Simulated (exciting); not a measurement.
The Be K edge of atom 2 in BeSe, space group F-43m, with 4 Se at 2.20 Å (tetrahedral, site symmetry -43m), was computed at 3 levels: exchange and screened direct term (singlet BSE), exchange term alone (RPA) and independent particles. Common settings: exciting, all-electron LAPW+lo, LDA, 5×5×5 shifted k points, 14 conduction bands, |G+q| up to 3 bohr⁻¹, full RPA screening with nempty = 34, Lorentzian half width 0.45 eV.

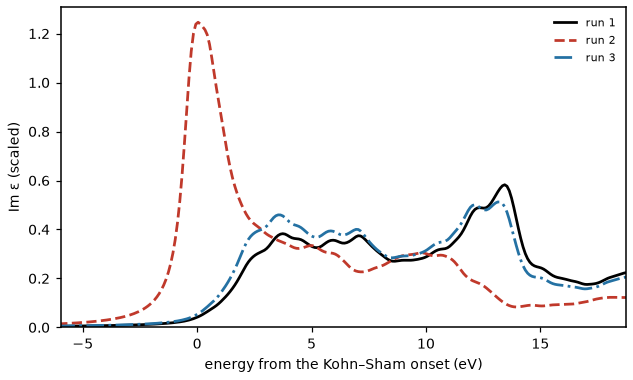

Energy from the Kohn–Sham onset, core level to the lowest empty state found on the meshes used; all runs on one relative scale.

The database entry behind the starting cell differs from later determinations by our own check (about 1.3 % short), so it need not match the best structure at ambient conditions.

**Question.** Which run is which, and why?

Run 1: exchange term alone (RPA); highest local maximum in the window at 13.4 eV. Run 2: exchange and screened direct term (singlet BSE); highest local maximum in the window at 0.0 eV. Run 3: independent particles; highest local maximum in the window at 13.1 eV. The attractive direct term pulls weight down: the curves pass 0.19 at 1.7, -1.4 and 1.4 eV in the order of the runs. Fine structure above the first lines is partly noise of the 125-point mesh. Exchange alone moves the bare spectrum by 14 % r.m.s., towards higher energy.

Measured cost of this study's runs, whether or not they are used above (exciting, LDA, LAPW, BeSe, 2 atoms, k-mesh 5×5×5), on shared hosts:

| run | empty bands | hardware | runs | wall time |
| --- | --- | --- | --- | --- |
| SCF | – | 2 MPI ranks of Intel Xeon at 2.50GHz (Skylake/Cascade Lake) | 2 | 42 to 53 s each |
| core-level BSE | 14 | 2 MPI ranks of Intel Xeon at 2.50GHz (Skylake/Cascade Lake) | 1 | 38 min |
| independent-particle core spectrum, from stored matrix elements | 14 | 2 threads of Intel Xeon at 2.50GHz (Skylake/Cascade Lake) | 1 | 3 s |
| core-level BSE without the direct term, from stored matrix elements | 14 | 2 threads of Intel Xeon at 2.50GHz (Skylake/Cascade Lake) | 1 | 82 s |

Each time is that of one step. Some steps read the files of earlier runs, which need not all be listed here.

[Hosts, paths, dates, database ids (printed as entryN), source tags and the programs' standing remarks are cut or masked in the printed files.]
